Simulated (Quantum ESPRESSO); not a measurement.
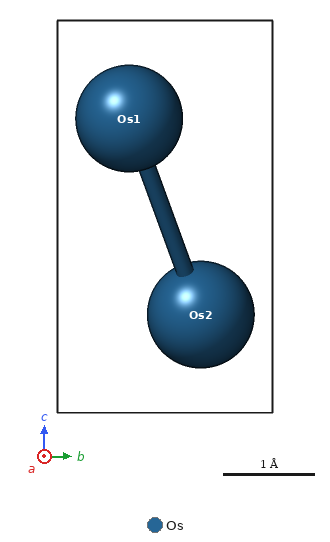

**Figure 1.** The input geometry (ball-and-stick view of the cell of the calculation, along the a axis; atoms are numbered from 1 in the order of the input).

Run report: Os, relaxation of cell and atoms

Os (P6₃/mmc, 2 atoms in the cell), computed with Kohn-Sham DFT of a periodic cell, BP86 with D4, PseudoDojo 0.4.1 SR PBE standard, no spin polarisation (Quantum ESPRESSO 7.5).

The structure derives from an entry of the Crystallography Open Database.

Input file
```python
import numpy as np
from ase.calculators.espresso import Espresso, EspressoProfile
from ase.io import read

atoms = read('Os.xyz')

input_data = {
    'control': {'calculation': 'scf', 'prefix': 'pwscf', 'outdir': './tmp', 'tprnfor': True, 'tstress': True, 'disk_io': 'low'},
    'system': {'ecutwfc': 74.0, 'nbnd': 24, 'input_dft': 'bp', 'occupations': 'smearing', 'smearing': 'fd', 'degauss': 0.00367493},
    'electrons': {'conv_thr': 4e-10, 'electron_maxstep': 120, 'mixing_beta': 0.5},
}
pseudopotentials = {'Os': 'Os.upf'}
profile = EspressoProfile(command='pw.x', pseudo_dir='pseudo')
dft = Espresso(profile=profile, input_data=input_data, pseudopotentials=pseudopotentials, kpts=(11, 11, 6), koffset=(0, 0, 0))
from ase.calculators.mixing import SumCalculator
from dftd4.ase import DFTD4
d4 = DFTD4(method='bp86')
atoms.calc = SumCalculator([dft, d4])

from ase.optimize import BFGS
from ase.filters import FrechetCellFilter
done = BFGS(FrechetCellFilter(atoms), trajectory='opt.traj').run(fmax=0.02, steps=30)
print('converged', done)
print('cell (A)', np.round(atoms.cell.cellpar(), 5))
print(f'energy {atoms.get_potential_energy():.8f} eV')
print('forces (eV/A)')
print(np.round(atoms.get_forces(), 6))
print('stress (eV/A^3, Voigt)')
print(np.round(atoms.get_stress(), 8))
print(f'Fermi level {dft.get_fermi_level():.4f} eV')
print(f'D4 part {d4.get_potential_energy(atoms):.8f} eV')
atoms.write('final.traj')
```

File Os.xyz
```
2
Lattice="2.7341000000 0.0000000000 0.0000000000 -1.3670500000 2.3678000565 0.0000000000 0.0000000000 0.0000000000 4.3197000000" Properties=species:S:1:pos:R:3 pbc="T T T"
Os     1.3670500001      0.7892666854      3.2397750000
Os    -0.0000000001      1.5785333711      1.0799250000
```

Run on 1 thread of Arm Neoverse V2, 24 GiB of memory available, shared host.

Launch command:
```bash
OMP_NUM_THREADS=1 python run.py
```

The program's output
```
Step          Energy          fmax
BFGS:    0    -5515.013925        0.289703
BFGS:    1    -5515.015923        0.068502
BFGS:    2    -5515.015986        0.012176
converged True
cell (A) [  2.72674   2.72674   4.30944  90.       90.      120.     ]
energy -5515.01598569 eV
forces (eV/A)
[[-0.  0. -0.]
 [ 0. -0.  0.]]
stress (eV/A^3, Voigt)
[ 0.00035133  0.00035133 -0.0008776  -0.          0.         -0.        ]
Fermi level 26.3764 eV
D4 part -2.55562002 eV
```

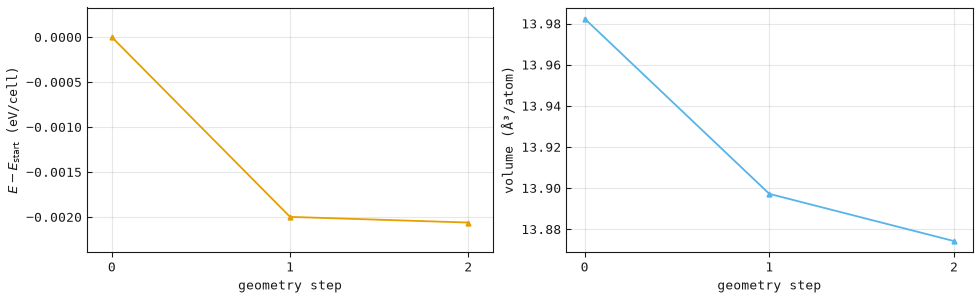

**Figure 2.** Progress of the relaxation, step by step (steps are counted from 0). After 2 geometry steps the energy has fallen by 2.1 meV per cell of the calculation. All forces vanish by symmetry, so only the cell relaxes. No atom moves by more than 0.005 Å relative to the cell. The volume changes by −0.8 %, with a = b 2.734 → 2.727 Å (−0.3 %), c 4.320 → 4.309 Å (−0.2 %). Among the contacts that change: Os1–Os1 2.734 → 2.727 Å, Os1–Os2 2.675 → 2.669 Å. The space group stays P6_3/mmc (No. 194). (Atoms are counted from 1 in the order of the input.)

Results in brief

- outcome: converged
- space group (tolerance 0.01 Å): P6₃/mmc (194)
- electrons treated: 32
- free energy: −5515.0165 eV
- dispersion energy: −2.5556 eV
- Fermi energy: 26.376 eV
- gap on the k-point mesh: none (metallic)
- pressure: 0.01 GPa
- final volume: 27.75 Å³
- largest force (length of the vector) at the end: under 0.001 eV/Å
- final cell: a = 2.727 Å, b = 2.727 Å, c = 4.309 Å, α = 90.00°, β = 90.00°, γ = 120.00°
- wall time: 98 s
- peak memory: 0.1 GiB

Remarks

Further notes kept with the run: potentials made for another functional. Points of doubt noted for this run: potentials made for another functional. Spin–orbit coupling is left out, which matters for Os.
